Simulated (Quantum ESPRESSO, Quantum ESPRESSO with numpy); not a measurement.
# NaHO: band edges, effective masses and transport, part 5 of 5

How do electrons and holes move in NaHO? Find the band edges, their curvature and the transport coefficients against doping.

Quantum ESPRESSO 7.5; DFT PBEsol, scalar-relativistic, plane waves, GBRV ultrasoft pseudopotentials.

So far, gap on the ground-state mesh (eV): step 2 (a first look on a coarse mesh) 3.21; step 3 (relaxing the structure) 3.36. The relaxed cell has a = 3.757, c = 7.393 Å (conventional setting).

### Step 7. Effective masses

Central differences along 13 directions give the curvature at each extremum. Two step lengths are used, which the caption names.

File bands.in:

```
&CONTROL
  verbosity = 'high'
  calculation = 'bands'
  prefix      = 'x'
  outdir      = './tmp'
  pseudo_dir  = './pseudo'
/
&SYSTEM
  nbnd = 17
  ibrav       = 0
  nat         = 3
  ntyp        = 3
  ecutwfc     = 45.0
  ecutrho     = 270.0
  occupations = 'fixed'
/
&ELECTRONS
  diago_full_acc = .true.
  diago_thr_init = 1.0d-9
  conv_thr         = 1.0d-12
  mixing_beta      = 0.7
  electron_maxstep = 100
/
ATOMIC_SPECIES
 Na     22.9898  Na.upf
 H       1.0080  H.upf
 O      15.9990  O.upf
CELL_PARAMETERS angstrom
     1.878585721    1.084601972    2.464247079
    -1.878585721    1.084601972    2.464247079
     0.000000000   -2.169203944    2.464247079
ATOMIC_POSITIONS crystal
 Na     0.017085972   0.017085972   0.017085972
 H      0.614552942   0.614552942   0.614552942
 O      0.481566086   0.481566086   0.481566086
K_POINTS crystal
 106
   0.000000000  0.000000000  0.000000000 1
   0.002391890 -0.002391890  0.000000000 1
   0.001380958  0.001380958 -0.002761916 1
   0.003137577  0.003137577  0.003137577 1
   0.002667806 -0.000714837 -0.001952970 1
   0.000714837 -0.002667806  0.001952970 1
   0.003909923  0.000527280  0.002218602 1
  -0.000527280 -0.003909923 -0.002218602 1
      [... 98 more points cut here ...]
```

Run with:

```
OMP_NUM_THREADS=1 mpirun -n 4 pw.x -nk 4 -in bands.in > bands.out
```

Log:

```text
[banner, memory and clock lines left out]
Program PWSCF v.7.5

     Atomic positions and unit cell read from directory:
     ./tmp/x.save/

     Message from routine setup:
     using ibrav=0 with symmetry is DISCOURAGED, use correct ibrav instead

     G-vector sticks info

     bravais-lattice index     =            0
     lattice parameter (alat)  =       6.2039  a.u.
     unit-cell volume          =     203.2982 (a.u.)^3
     number of atoms/cell      =            3
     number of atomic types    =            3
     number of electrons       =        16.00
     number of Kohn-Sham states=           17
     kinetic-energy cutoff     =      45.0000  Ry
     charge density cutoff     =     270.0000  Ry
     Exchange-correlation= SLA  PW   PSX  PSC
                           (   1   4  10   8   0   0   0)

     celldm(1)=   6.203934  celldm(2)=   0.000000  celldm(3)=   0.000000
     celldm(4)=   0.000000  celldm(5)=   0.000000  celldm(6)=   0.000000

     crystal axes: (cart. coord. in units of alat)
               a(1) = (   0.572220   0.330371   0.750613 )
               a(2) = (  -0.572220   0.330371   0.750613 )
               a(3) = (   0.000000  -0.660742   0.750613 )

     reciprocal axes: (cart. coord. in units 2 pi/alat)
               b(1) = (  0.873790  0.504483  0.444082 )
               b(2) = ( -0.873790  0.504483  0.444082 )
               b(3) = ( -0.000000 -1.008966  0.444082 )

     PseudoPot. # 1 for Na read from file:
     ./pseudo/Na.upf
     Pseudo is Ultrasoft, Zval =  9.0
     Using radial grid of  819 points,  5 beta functions with:
                l(1) =   0
                l(2) =   0
                l(3) =   1
                l(4) =   1
                l(5) =   2
     Q(r) pseudized with  8 coefficients,  rinner =    1.250   1.250   1.250
                                                       1.250   1.250

     PseudoPot. # 2 for H  read from file:
     ./pseudo/H.upf
     Pseudo is Ultrasoft, Zval =  1.0
     Using radial grid of  615 points,  2 beta functions with:
                l(1) =   0
                l(2) =   0
     Q(r) pseudized with  8 coefficients,  rinner =    0.700

     PseudoPot. # 3 for O  read from file:
     ./pseudo/O.upf
     Pseudo is Ultrasoft + core correction, Zval =  6.0
     Using radial grid of  737 points,  5 beta functions with:
                l(1) =   0
                l(2) =   0
                l(3) =   1
                l(4) =   1
                l(5) =   2
     Q(r) pseudized with  8 coefficients,  rinner =    0.900   0.900   0.900
                                                       0.900   0.900

     atomic species   valence    mass     pseudopotential
     Na                9.00    22.98980     Na( 1.00)
     H                 1.00     1.00800     H ( 1.00)
     O                 6.00    15.99900     O ( 1.00)

      6 Sym. Ops. (no inversion) found

   Cartesian axes

     site n.     atom                  positions (alat units)
         1        Na     tau(   1) = (   0.0000000  -0.0000000   0.0384748  )
         2        H      tau(   2) = (  -0.0000000   0.0000000   1.3838740  )
         3        O      tau(   3) = (   0.0000000   0.0000000   1.0844090  )

   Crystallographic axes

     site n.     atom                  positions (cryst. coord.)
         1        Na     tau(   1) = (  0.0170860  0.0170860  0.0170860  )
         2        H      tau(   2) = (  0.6145529  0.6145529  0.6145529  )
         3        O      tau(   3) = (  0.4815661  0.4815661  0.4815661  )

     number of k points=   106
                       cart. coord. in units 2pi/alat
        k(    1) = (   0.0000000   0.0000000   0.0000000), wk =   0.0188679
        k(    2) = (   0.0041800  -0.0000000   0.0000000), wk =   0.0188679
        k(    3) = (   0.0000000   0.0041800  -0.0000000), wk =   0.0188679
        k(    4) = (  -0.0000000   0.0000000   0.0041800), wk =   0.0188679
        k(    5) = (   0.0029557   0.0029557  -0.0000000), wk =   0.0188679
        k(    6) = (   0.0029557  -0.0029557   0.0000000), wk =   0.0188679
        [...]

                       cryst. coord.
        k(    1) = (   0.0000000   0.0000000   0.0000000), wk =   0.0188679
        k(    2) = (   0.0023919  -0.0023919   0.0000000), wk =   0.0188679
        k(    3) = (   0.0013810   0.0013810  -0.0027619), wk =   0.0188679
        k(    4) = (   0.0031376   0.0031376   0.0031376), wk =   0.0188679
        k(    5) = (   0.0026678  -0.0007148  -0.0019530), wk =   0.0188679
        k(    6) = (   0.0007148  -0.0026678   0.0019530), wk =   0.0188679
        [...]

     Dense  grid:    15211 G-vectors     FFT dimensions: (  36,  36,  36)

     Smooth grid:     8275 G-vectors     FFT dimensions: (  27,  27,  27)

     Dynamical RAM for                 wfc:       0.27 MB

     Dynamical RAM for     wfc (w. buffer):       0.27 MB

     Dynamical RAM for           str. fact:       0.70 MB

     Dynamical RAM for           local pot:       0.00 MB

     Dynamical RAM for          nlocal pot:       0.44 MB

     Dynamical RAM for                qrad:       2.83 MB

     Dynamical RAM for          rho,v,vnew:       1.76 MB

     Dynamical RAM for           G-vectors:       0.93 MB

     Dynamical RAM for          h,s,v(r/c):       0.05 MB

     Dynamical RAM for          <psi|beta>:       0.01 MB

     Dynamical RAM for                 psi:       0.54 MB

     Dynamical RAM for                hpsi:       0.54 MB

     Dynamical RAM for                spsi:       0.54 MB

     Dynamical RAM for      wfcinit/wfcrot:       0.54 MB

     Dynamical RAM for           addusdens:       6.38 MB

     Check: negative core charge=   -0.000003

     The potential is recalculated from file :
     ./tmp/x.save/charge-density

     Starting wfcs are   10 randomized atomic wfcs +    7 random wfcs

     Band Structure Calculation
     Davidson diagonalization with overlap

     Computing kpt #:     1  of    27 on this pool

     Computing kpt #:     2  of    27 on this pool

     Computing kpt #:     3  of    27 on this pool

     Computing kpt #:     4  of    27 on this pool

     Computing kpt #:     5  of    27 on this pool

     Computing kpt #:     6  of    27 on this pool

     Computing kpt #:     7  of    27 on this pool

     Computing kpt #:     8  of    27 on this pool

     Computing kpt #:     9  of    27 on this pool

     Computing kpt #:    10  of    27 on this pool

     Computing kpt #:    11  of    27 on this pool

     Computing kpt #:    12  of    27 on this pool

     Computing kpt #:    13  of    27 on this pool

     Computing kpt #:    14  of    27 on this pool

     Computing kpt #:    15  of    27 on this pool

     Computing kpt #:    16  of    27 on this pool

[...]
Computing kpt #:    20  of    27 on this pool

     Computing kpt #:    21  of    27 on this pool

     Computing kpt #:    22  of    27 on this pool

     Computing kpt #:    23  of    27 on this pool

     Computing kpt #:    24  of    27 on this pool

     Computing kpt #:    25  of    27 on this pool

     Computing kpt #:    26  of    27 on this pool

     Computing kpt #:    27  of    27 on this pool

     ethr =  1.00E-09,  avg # of iterations = 18.7

     End of band structure calculation

          k = 0.0000 0.0000 0.0000 (  1047 PWs)   bands (ev):

   -46.9025 -18.9725 -18.9725 -18.9560 -15.1820  -1.3260   1.9091   1.9091
     5.2661  15.0657  15.0657  15.4698  19.5330  20.5888  20.5888  23.0173
    23.0173

          k = 0.0042-0.0000 0.0000 (  1047 PWs)   bands (ev):

   -46.9025 -18.9725 -18.9725 -18.9560 -15.1820  -1.3261   1.9086   1.9090
     5.2667  15.0619  15.0658  15.4732  19.5328  20.5887  20.5896  23.0173
    23.0178

          k = 0.0000 0.0042-0.0000 (  1047 PWs)   bands (ev):

   -46.9025 -18.9725 -18.9725 -18.9560 -15.1820  -1.3261   1.9086   1.9090
     5.2667  15.0619  15.0658  15.4732  19.5328  20.5887  20.5896  23.0173
    23.0178

          k =-0.0000 0.0000 0.0042 (  1047 PWs)   bands (ev):

   -46.9025 -18.9725 -18.9725 -18.9560 -15.1820  -1.3263   1.9090   1.9090
     5.2666  15.0659  15.0659  15.4683  19.5345  20.5876  20.5876  23.0185
    23.0185

     [... levels at further points cut ...]
          k = 0.0091-0.0091-0.0091 (  1049 PWs)   bands (ev):

   -46.9025 -18.9728 -18.9725 -18.9561 -15.1812  -1.3280   1.9042   1.9088
     5.2741  15.0329  15.0685  15.4932  19.5388  20.5727  20.6011  23.0179
    23.0325

     XML data file, pseudopotentials, collected wavefunctions
```

Run time: 2.5 s. Hardware: 4 MPI ranks of AMD EPYC 9R45 (Zen 5), shared host; peak memory 0.09 GiB.

Numbers from this step:

| Item | Value |
| --- | --- |
| gap | 3.357 eV |
| least direct gap at the extrema | 3.357 eV |

Principal masses from central differences at 0.008 and 0.03 1/Å; none where several bands meet, where no mass tensor could be fitted or where the gap at the point is too small for a parabola; 0.04 and 0.08 1/Å away from Γ, extrapolated to zero step, since the plane-wave count jumps with k. Band extrema:

```csv
band,point,k1,k2,k3,valleys in the zone,degeneracy,E - E_VBM (eV),direct gap there (eV),m1 (m_e),m2 (m_e),m3 (m_e),DOS mass of one valley (m_e),conductivity mass (m_e),non-parabolicity (1/eV)
conduction,Γ,0,0,0,1,1,3.357,3.357,0.407,0.407,0.476,0.429,0.428,-
valence,Γ,0,0,0,1,2,0,3.357,-,-,-,-,-,-
```

Cartesian directions of the cell. Directional masses, by row:

```csv
band,point,branch from the edge,offset from the edge (eV),m along 100 (m_e),m along 010 (m_e),m along 001 (m_e),m along 110 (m_e),m along 101 (m_e),m along 011 (m_e),m along 111 (m_e)
conduction,Γ,1,0,0.407,0.407,0.476,0.407,0.439,0.439,0.428
valence,Γ,1,0,5.79,5.7,3.71,5.8,5.34,2.58,12.2
valence,Γ,2,0,0.558,0.558,3.71,0.558,0.942,1.17,0.713
```

Band alignment, in eV, zero at the valence-band maximum:

```csv
,energy (eV)
conduction Γ,3.36
valence Γ,0.00
valence Γ,0.00
```

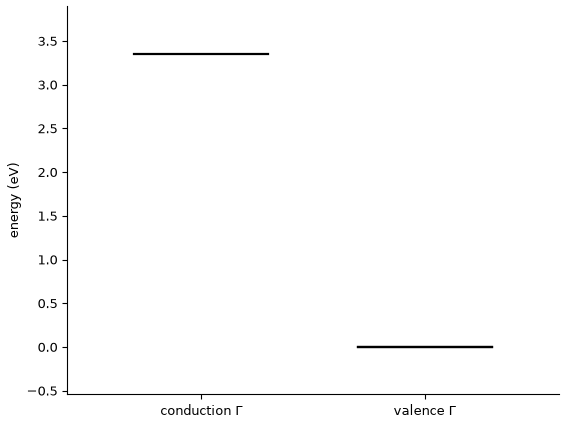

Band alignment.

The refined gap is 3.357 eV, within a few meV of the value on the ground-state mesh.

### Step 8. Transport from the interpolated bands

The bands are interpolated by star functions and summed on a fine mesh. With rigid bands and one relaxation time τ, the Seebeck coefficient is free of τ and the conductivities scale with it.

This step: DFT PBEsol, scalar-relativistic, plane waves, GBRV ultrasoft pseudopotentials (Quantum ESPRESSO with numpy post-processing).

Numbers from this step:

| Quantity | Value |
| --- | --- |
| hole density-of-states mass at 300 K | 7.94 m_e, all valleys |
| electron density-of-states mass at 300 K | 0.435 m_e, all valleys; rough where light |
| gap used | 3.357 eV |

Rigid bands, constant relaxation time; rows that the mesh does not resolve are left out; y agrees with x. Transport, by row, the first 40 of 46 rows:

```csv
T (K),"doping (cm^-3, + holes)",mu - E_VBM (eV),S x (uV/K),S z (uV/K),sigma/tau x (1/(Ω m s)),sigma/tau z (1/(Ω m s)),kappa_e/tau x (W/(m K s)),kappa_e/tau z (W/(m K s)),S² sigma/tau x (W/(m K² s)),S² sigma/tau z (W/(m K² s)),"R_H, B along z (cm³/C)",Lorenz number (1e-8 V²/K²),conductivity mass (m_e),minority/majority carriers,mean S with tau ~ 1/DOS (uV/K)
300,-1.00e21,4.083,-11,-13.4,4.98e19,4.86e19,3.58e14,3.42e14,6.00e9,8.79e9,-0.0062,2.38,0.57,1.50e-69,-5.8
300,-3.00e20,3.707,-30.9,-34,1.73e19,1.59e19,1.27e14,1.14e14,1.65e10,1.84e10,-0.0209,2.43,0.502,9.80e-63,-12.6
300,-1.00e19,3.378,-196.3,-196.9,6.61e17,5.82e17,3.86e12,3.42e12,2.54e10,2.26e10,-0.626,1.95,0.444,1.00e-55,-161
300,-3.00e18,3.338,-292.7,-293.6,1.99e17,1.75e17,1.12e12,9.91e11,1.71e10,1.51e10,-2.09,1.88,0.442,1.60e-54,-251.3
300,-1.00e18,3.307,-385.1,-386.1,6.66e16,5.84e16,3.71e11,3.27e11,9.87e9,8.71e9,-6.26,1.86,0.441,1.50e-53,-341.9
300,-1.00e17,3.247,-582.5,-583.5,6.66e15,5.84e15,3.70e10,3.25e10,2.26e9,1.99e9,-62.6,1.85,0.441,1.60e-51,-538.5
300,1.00e17,0.2232,962,961.3,1.12e15,7.05e14,6.07e9,4.13e9,1.04e9,6.52e8,80.6,1.84,2.86,1.60e-51,906.1
300,1.00e18,0.1637,763.6,762.9,1.12e16,7.05e15,6.07e10,4.13e10,6.55e9,4.10e9,8.06,1.84,2.86,1.60e-53,707.7
300,3.00e18,0.1352,669,668.3,3.37e16,2.12e16,1.82e11,1.24e11,1.51e10,9.44e9,2.68,1.84,2.87,1.80e-54,613.1
300,1.00e19,0.104,565.3,564.7,1.12e17,7.05e16,6.07e11,4.13e11,3.59e10,2.25e10,0.805,1.84,2.87,1.60e-55,509.5
300,3.00e19,0.0753,470.9,470.5,3.37e17,2.11e17,1.82e12,1.24e12,7.46e10,4.67e10,0.268,1.84,2.87,1.80e-56,415.2
300,1.00e20,0.0431,368.1,368.3,1.12e18,7.00e17,6.11e12,4.13e12,1.52e11,9.50e10,0.0798,1.85,2.88,1.50e-57,312.9
300,3.00e20,0.0119,276.2,278,3.34e18,2.08e18,1.85e13,1.24e13,2.55e11,1.61e11,0.0261,1.88,2.9,1.50e-58,222.2
300,1.00e21,-0.0289,182.4,187.1,1.08e19,6.74e18,6.25e13,4.10e13,3.60e11,2.36e11,0.00748,1.95,2.97,9.50e-60,132
600,-1.00e21,4.079,-28.6,-30.7,4.93e19,4.78e19,7.09e14,6.89e14,4.03e10,4.50e10,-0.00624,2.4,0.577,9.70e-35,-12.2
600,-3.00e20,3.701,-59.6,-61.8,1.72e19,1.58e19,2.36e14,2.18e14,6.14e10,6.04e10,-0.0208,2.29,0.504,4.90e-31,-30.8
600,-1.00e20,3.517,-111.8,-113.5,6.16e18,5.52e18,7.76e13,7.04e13,7.70e10,7.12e10,-0.0625,2.11,0.474,5.10e-29,-73.7
600,-3.00e19,3.401,-193.6,-195.1,1.91e18,1.70e18,2.22e13,2.00e13,7.14e10,6.45e10,-0.209,1.95,0.461,1.60e-27,-152.6
600,-1.00e19,3.328,-280.9,-282.3,6.42e17,5.69e17,7.22e12,6.49e12,5.06e10,4.54e10,-0.626,1.88,0.456,2.00e-26,-237.9
600,-3.00e18,3.26,-381.9,-383.3,1.93e17,1.71e17,2.14e12,1.93e12,2.82e10,2.52e10,-2.09,1.86,0.455,2.50e-25,-337.7
600,-1.00e18,3.201,-475.7,-477.2,6.45e16,5.71e16,7.13e11,6.40e11,1.46e10,1.30e10,-6.26,1.85,0.454,2.30e-24,-431.2
600,-1.00e17,3.081,-673.8,-675.2,6.45e15,5.71e15,7.12e10,6.39e10,2.93e9,2.60e9,-62.6,1.85,0.454,2.30e-22,-629
600,1.00e17,0.5058,1049,1056,9.88e14,6.40e14,9.02e9,6.28e9,1.09e9,7.13e8,72.2,1.55,3.23,2.30e-22,1002
600,1.00e18,0.3867,850.3,857.2,9.88e15,6.40e15,9.02e10,6.28e10,7.14e9,4.70e9,7.22,1.55,3.23,2.30e-24,804
600,3.00e18,0.3299,755.6,762.6,2.96e16,1.92e16,2.70e11,1.88e11,1.69e10,1.12e10,2.41,1.55,3.23,2.60e-25,709.4
600,1.00e19,0.2676,651.9,658.9,9.88e16,6.40e16,9.02e11,6.28e11,4.20e10,2.78e10,0.722,1.55,3.23,2.30e-26,605.7
600,3.00e19,0.2106,557.3,564.3,2.96e17,1.92e17,2.70e12,1.88e12,9.20e10,6.11e10,0.24,1.55,3.23,2.60e-27,511.2
600,1.00e20,0.1477,453.8,460.9,9.85e17,6.38e17,9.01e12,6.27e12,2.03e11,1.36e11,0.072,1.55,3.24,2.30e-28,408.1
600,3.00e20,0.0891,360,367.2,2.94e18,1.91e18,2.70e13,1.88e13,3.81e11,2.57e11,0.0238,1.56,3.25,2.50e-29,315.2
600,1.00e21,0.0205,259,266.5,9.64e18,6.29e18,8.95e13,6.22e13,6.47e11,4.47e11,0.00702,1.57,3.31,2.00e-30,217.4
900,-1.00e21,4.073,-42.8,-46,4.90e19,4.76e19,1.03e15,1.01e15,8.99e10,1.01e11,-0.00625,2.35,0.581,5.30e-23,-19.5
900,-3.00e20,3.689,-86.8,-89.9,1.70e19,1.57e19,3.32e14,3.10e14,1.28e11,1.27e11,-0.0209,2.18,0.51,2.50e-20,-50.6
900,-1.00e20,3.494,-152,-154.7,6.03e18,5.44e18,1.08e14,9.95e13,1.39e11,1.30e11,-0.0626,2,0.483,9.20e-19,-107.2
900,-3.00e19,3.357,-242.5,-244.9,1.86e18,1.66e18,3.15e13,2.88e13,1.09e11,9.97e10,-0.209,1.9,0.472,1.80e-17,-195
900,-1.00e19,3.258,-333,-335.3,6.23e17,5.57e17,1.04e13,9.47e12,6.91e10,6.27e10,-0.627,1.86,0.469,1.90e-16,-284.5
900,-3.00e18,3.16,-435.2,-437.5,1.88e17,1.68e17,3.09e12,2.83e12,3.55e10,3.21e10,-2.09,1.84,0.467,2.30e-15,-386.3
900,-1.00e18,3.074,-529.4,-531.7,6.26e16,5.59e16,1.03e12,9.41e11,1.75e10,1.58e10,-6.27,1.84,0.467,2.10e-14,-480.4
900,-1.00e17,2.894,-727.6,-729.9,6.26e15,5.59e15,1.03e11,9.40e10,3.31e9,2.98e9,-62.7,1.84,0.467,2.10e-12,-678.6
900,1.00e17,0.809,1090,1100,8.79e14,5.91e14,1.04e10,7.64e9,1.04e9,7.15e8,71.3,1.35,3.6,2.10e-12,1055
900,1.00e18,0.6304,892.1,901.3,8.79e15,5.91e15,1.04e11,7.64e10,6.99e9,4.80e9,7.13,1.35,3.6,2.10e-14,856.7
```

Mean of the diagonal. Table of Seebeck coefficient by p-type doping:

```csv
p-type doping (cm^-3),300 K (μV/K),600 K (μV/K),900 K (μV/K)
1.0e17,962,1051,1094
1.0e18,763,853,895
3.0e18,669,758,800
1.0e19,565,654,697
3.0e19,471,560,602
1.0e20,368,456,498
3.0e20,277,362,404
1.0e21,184,262,301
```

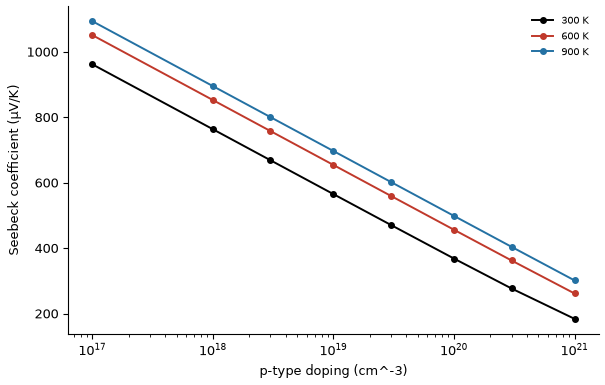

Seebeck coefficient, plotted against p-type doping.

Table of density of states by energy, zero at the valence-band maximum; read off at these points:

```csv
energy (eV),density of states (states/eV/cell)
-1.50,0.234
-1.00,2.37
-0.62,4.44
-0.50,3.49
0.00,0.29
0.50,0
1.00,0
1.50,0
2.00,0
2.50,0
3.00,0
3.50,0.025
4.00,0.0615
4.50,0.093
```

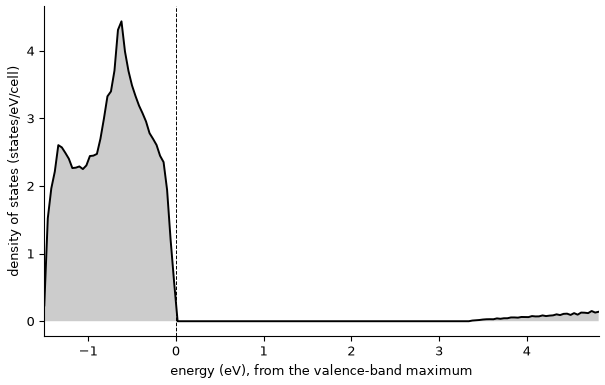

Density of states, plotted against energy.

Settings: bands on 12×12×12 points, 1105 star functions (5 a point), sums on 63×63×63; no shift of the gap.

The thermal density-of-states mass of electrons, 0.43 mₑ, agrees with 0.43 mₑ from the curvature and the valley count.

### Step 9. Summary of results

* gap: 3.357 eV, direct
* valence-band maximum: Γ
* conduction-band minimum: Γ
* electron masses (mₑ): 0.407, 0.407, 0.476
* hole masses along [100], from the top branch down (mₑ): 5.79, 0.558
* hole masses along [001], from the top branch down (mₑ): 3.71, 3.71
* Seebeck coefficient at 300 K, n-type 1e19 cm⁻³ (x, y, z): -196, -196, -197 µV/K
* Seebeck coefficient at 300 K, p-type 1e19 cm⁻³ (x, y, z): 565, 565, 565 µV/K

In words: NaHO has a direct gap of 3.36 eV at this level, from Γ to Γ, with conductivity masses of 0.43 mₑ (from the curvature) for electrons and 2.9 mₑ (thermal average) for holes. The valence top is 2-fold degenerate, so holes have several branches whose masses depend on direction. Between 1e17 and 1e18 cm⁻³ the Seebeck coefficient of holes falls by 198 µV/K, the (k/e) ln 10 = 198 µV/K a decade of a non-degenerate gas. Semilocal functionals usually give gaps that are too small, and light masses that are too light along with them. An elastic constant combination is negative: this structure is mechanically unstable.

[Launcher and loader lines and one remark on files are left out of these logs.]

[Logs are printed without paths, hosts, clocks, repeated set-up lines and the standing remarks that a program may print on its own settings, such as how far it seeks lower states.]

[Hosts, paths, dates, database ids (printed as entryN), source tags and the programs' standing remarks are cut or masked in the printed files.]
